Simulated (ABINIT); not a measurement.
# PbI2 (P-3m1): G0W0 with ABINIT, start to end, part 3 of 3

Aim: the G0W0 gap of PbI2 (P-3m1) on PBE, step by step.

ABINIT 10.8.3; PBE and many-body steps on it, plane waves. Known limits of the many-body steps: not at the basis limit; no spin-orbit coupling; coarse k mesh.

So far. Step 4 (Empty states on the mesh, 3×3×2 mesh, 133 bands): On this mesh the gap is 2.234 eV. Step 5 (Screening, 3×3×2 mesh, 121 bands, screening to 98 eV): Local fields lower ε∞ by 19 %. On a Γ-centred mesh this coarse the value itself is usually too large, while a short band sum pulls it down.

## Step 6: Self-energy, 3×3×2 mesh, 121 bands, screening to 98 eV

The self-energy is evaluated for the states that the input lists, and the levels follow from it, in one-shot runs by the linearised quasiparticle equation.

This step: G0W0 on PBE, plane waves, norm-conserving pseudopotentials.

Contents of run.abi:

```
acell 3*1.0 Angstrom
rprim 
  4.554999999978 0.000000000005 0.000000000000
  -2.277499999993 3.944745714217 0.000000000000
  0.000000000000 0.000000000000 6.977000000000
ntypat 2
znucl 82 53
natom 3
typat 1 2 2
xred 
  0.000000000000 0.000000000000 0.000000000000
  0.333333333333 0.666666666667 0.265000000000
  0.666666666667 0.333333333333 0.735000000000
pp_dirpath "pseudos"
pseudos "Pb.upf, I.upf"
ecut 34
ngkpt 3 3 2
nshiftk 1
shiftk 0 0 0
kptopt 1
chksymbreak 0
istwfk *1
occopt 1
irdwfk 1
optdriver 4
nband 121
gwcalctyp 0
ecutsigx 34
symsigma 1
nkptgw 2
kptgw 
  0.0000000000 0.0000000000 0.5000000000
  0.0000000000 0.0000000000 0.0000000000
bdgw 
  34 39
  34 39
ecuteps 3.6
irdscr 1
ppmodel 1
indata_prefix "in"
outdata_prefix "out"
tmpdata_prefix "tmp"
```

Started as:

```
OMP_NUM_THREADS=1 mpirun -n 8 abinit run.abi > log
```

Numbers of over 12 decimals in the logs are rounded to 6 here.

Log:

```text
.Version 10.8.3 of ABINIT. v10.8.2 released Aug 2026.

 Symmetries : space group P-3 m 1 (#164); Bravais hP (primitive hexag.)
[... echo of the input left out ...]
== DATASET  1 ==================================================================
-   mpi_nproc: 8, omp_nthreads: 1 (-1 if OMP is not activated)

--- !DatasetInfo
iteration_state: {dtset: 1, }
dimensions: {natom: 3, nkpt: 6, mband: 121, nsppol: 1, nspinor: 1, nspden: 1, mpw: 8051, }
cutoff_energies: {ecut:  34.0, pawecutdg:  -1.0, }
electrons: {nelect:   7.20000000E+01, charge:   0.00000000E+00, occopt:   1.00000000E+00, tsmear:   1.00000000E-02, }

 SIGMA: Calculation of the GW corrections

 Based on a program developped by R.W. Godby, V. Olevano, G. Onida, and L. Reining.
 Incorporated in ABINIT by V. Olevano, G.-M. Rignanese, and M. Torrent.
.Using double precision arithmetic ; gwpc =  8

[... cell and pseudopotentials left out ...]
--------------------------------------------------------------------------------

 ==== K-mesh for the wavefunctions ====
 Number of points in the irreducible wedge :     6
[... list of points left out ...]
 Together with 12 symmetry operations and time-reversal symmetry
 yields    18 points in the full Brillouin Zone.

 ==== Q-mesh for screening function ====
 Number of points in the irreducible wedge :     6
[... list of points left out ...]
 Together with 12 symmetry operations and time-reversal symmetry
 yields    18 points in the full Brillouin Zone.

 vcoul_init : cutoff-mode = AUXILIARY_FUNCTION
 q-points for optical limit:   1
     1)      0.000010    0.000020    0.000030
 setmesh: FFT mesh size selected  =    40x   40x   72
          total number of points  =       115200

 Number of electrons calculated from density =   72.0000; Expected =   72.0000
 average of density, n =  0.085106
 r_s =    1.4103
 omega_plasma =   28.1407 [eV]

 === KS Band Gaps ===
  >>>> For spin  1
   Minimum direct gap =   2.2338 [eV], located at k-point      :   0.0000  0.0000  0.5000
   Fundamental gap    =   2.2338 [eV], Top of valence bands at :   0.0000  0.0000  0.5000
                                       Bottom of conduction at :   0.0000  0.0000  0.5000
 SIGMA fundamental parameters:
 PLASMON POLE MODEL  1
 number of plane-waves for SigmaX                 8051
 number of plane-waves for SigmaC and W            287
 number of plane-waves for wavefunctions          8051
 number of bands                                   121
 number of independent spin polarizations            1
 number of spinorial components                      1
 number of k-points in IBZ                           6
 number of q-points in IBZ                           6
 number of symmetry operations                      12
 number of k-points in BZ                           18
 number of q-points in BZ                           18
 number of frequencies for dSigma/dE                 9
 frequency step for dSigma/dE [eV]                0.25
 number of omega for Sigma on real axis              0
 max omega for Sigma on real axis  [eV]           0.00
 zcut for avoiding poles [eV]                     0.10

 EPSILON^-1 parameters (SCR file):
 dimension of the eps^-1 matrix on file            287
 dimension of the eps^-1 matrix used               287
 number of plane-waves for wavefunctions          8051
 number of bands                                   121
 number of q-points in IBZ                           6
 number of frequencies                               2
 number of real frequencies                          1
 number of imag frequencies                          1

 matrix elements of self-energy operator (all in [eV])

 Perturbative Calculation

--- !SelfEnergy_ee
iteration_state: {dtset: 1, }
kpoint     : [   0.000,    0.000,    0.500, ]
spin       : 1
KS_gap     :    2.234
QP_gap     :    2.987
Delta_QP_KS:    0.753
data: !SigmaeeData |
     Band     E0 <VxcDFT>   SigX SigC(E0)      Z dSigC/dE  Sig(E)    E-E0       E
       34   3.214 -13.619 -16.284   2.184   0.798  -0.254 -14.003  -0.384   2.830
       35   3.214 -13.619 -16.284   2.184   0.798  -0.254 -14.003  -0.384   2.830
       36   3.966 -13.941 -15.803   1.628   0.805  -0.242 -14.129  -0.189   3.777
       37   6.200  -9.978  -6.277  -3.018   0.827  -0.210  -9.414   0.564   6.764
       38   7.163 -10.948  -7.106  -2.936   0.821  -0.218 -10.205   0.743   7.906
       39   7.163 -10.948  -7.106  -2.936   0.821  -0.218 -10.205   0.743   7.906

--- !SelfEnergy_ee
iteration_state: {dtset: 1, }
kpoint     : [   0.000,    0.000,    0.000, ]
spin       : 1
KS_gap     :    3.192
QP_gap     :    4.104
Delta_QP_KS:    0.912
data: !SigmaeeData |
     Band     E0 <VxcDFT>   SigX SigC(E0)      Z dSigC/dE  Sig(E)    E-E0       E
       34   3.037 -13.446 -16.192   2.226   0.797  -0.255 -13.860  -0.414   2.622
       35   3.037 -13.446 -16.192   2.226   0.797  -0.255 -13.860  -0.414   2.622
       36   3.253 -13.539 -16.051   2.110   0.797  -0.255 -13.859  -0.320   2.933
       37   6.445 -10.167  -6.467  -2.982   0.824  -0.214  -9.575   0.592   7.037
       38   7.346 -11.220  -7.300  -2.968   0.819  -0.221 -10.440   0.780   8.126
       39   7.346 -11.220  -7.300  -2.968   0.819  -0.221 -10.440   0.780   8.126

== END DATASET(S) ==============================================================
================================================================================

 -outvars: echo values of variables after computation  --------
           etotal      0.0000000000E+00
            nband         121
             nkpt           6
          spgroup         164
 [... the other variables as echoed above ...]

 Calculation completed.
```

Wall time 7.3 s (8 MPI ranks of Arm Neoverse V2, shared host); peak memory 1.7 GiB; 58 s of CPU time.

This step gave:

- G0W0 gap on the points computed: 2.987 eV
- starting gap on the mesh: 2.234 eV
- k of the valence top: 0, 0, 0.5
- k of the conduction bottom: 0, 0, 0.5
- Z at the valence top: 0.805
- Z at the conduction bottom: 0.827
- least direct G0W0 gap on the computed points: 2.987 eV

The gap on the mesh goes from 2.23 eV to 2.99 eV, a correction of +0.75 eV.

Limits: finite bands, cutoff and mesh; no spin-orbit coupling; coarse k mesh. v1 is the top filled band, c1 the lowest empty one. Levels before and after the correction, in eV, zero at the valence-band top of each column:

```tsv
	conduction bottom	valence top
Kohn-Sham	2.23	0.00
G0W0	2.99	0.00
```

```tsv
	level	energy (eV)
Kohn-Sham	(0 0 0.5) v3-v2	-0.752
Kohn-Sham	(0 0 0.5) v1	0.000
Kohn-Sham	(0 0 0.5) c1	2.234
Kohn-Sham	(0 0 0.5) c2-c3	3.197
G0W0	(0 0 0.5) v3-v2	-0.947
G0W0	(0 0 0.5) v1	0.000
G0W0	(0 0 0.5) c1	2.987
G0W0	(0 0 0.5) c2-c3	4.129
```

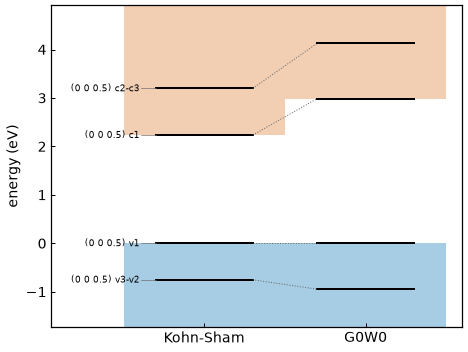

Levels before and after the correction. Shaded: valence and conduction bands.

## Step 7: Where the time went

Times are wall times on the hardware named with each run, good to a factor of about two.

```tsv
step	time	share	memory (GiB)
ground state	29 s	22 %	0.8
bands along the symmetry lines	32 s	24 %	0.8
empty states on the mesh	39 s	29 %	0.61
screening	27 s	20 %	2.1
self-energy	7.3 s	5 %	1.7
```

## Step 8: Summary of results

- PBE gap: 2.23 eV, direct
- G0W0 gap on the mesh: 2.99 eV
- GW settings: 3×3×2 mesh, 121 bands, screening to 98 eV, Godby-Needs plasmon pole
- known limits: not at the basis limit; no spin-orbit coupling; coarse k mesh

In words: G0W0 moves the gap on the mesh from 2.23 eV to 2.99 eV (+0.75 eV), with Z of 0.81 and 0.83 at the edges. Local fields lower the RPA ε∞ on this mesh from 7.54 to 6.08; a Γ-centred mesh this coarse tends to raise both, most where the direct gap is narrow, while a short band sum lowers them. Only 2 of the mesh's irreducible points were corrected, so a valley elsewhere could overtake. Bands and cutoff are finite, so the gap is not at the basis limit. The miss can reach some tenths of an eV and take either sign; the mesh is an error of its own. In the G0W0 run levels were corrected at 2 k points alone, so a gap called «on the mesh» is the least over those, and an edge elsewhere would be missed. The 3×3×2 mesh is coarse for this cell, which bears on the long-range parts of exchange and screening. Where an edge is built on 6p states of lead, bismuth or thallium, scalar-relativistic gaps usually stand too wide, by a few tenths to over one eV. The many-body steps are scalar-relativistic: spin-orbit coupling is not in them.

[Paths, hosts, dates, memory and timing lines, banners, echoed tables and standing remarks are left out of the program output.]

[Logs are printed without paths, hosts, clocks, repeated set-up lines and the standing remarks that a program may print on its own settings, such as how far it seeks lower states.]

[Runs of the session that timed out or met a known fault of the program may be left out.]

[Hosts, paths, dates, database ids (printed as entryN), source tags and the programs' standing remarks are cut or masked in the printed files.]

[G0W0 gaps are taken among the corrected bands and points alone; a level outside them can change the order at an edge.]

[Where the unnamed code stands beside ABINIT at settings called matched, ABINIT's density can come from a denser mesh and the files from another edition; pairs whose starting gaps differed by over 0.03 eV were left out, so agreement reads better than it is.]
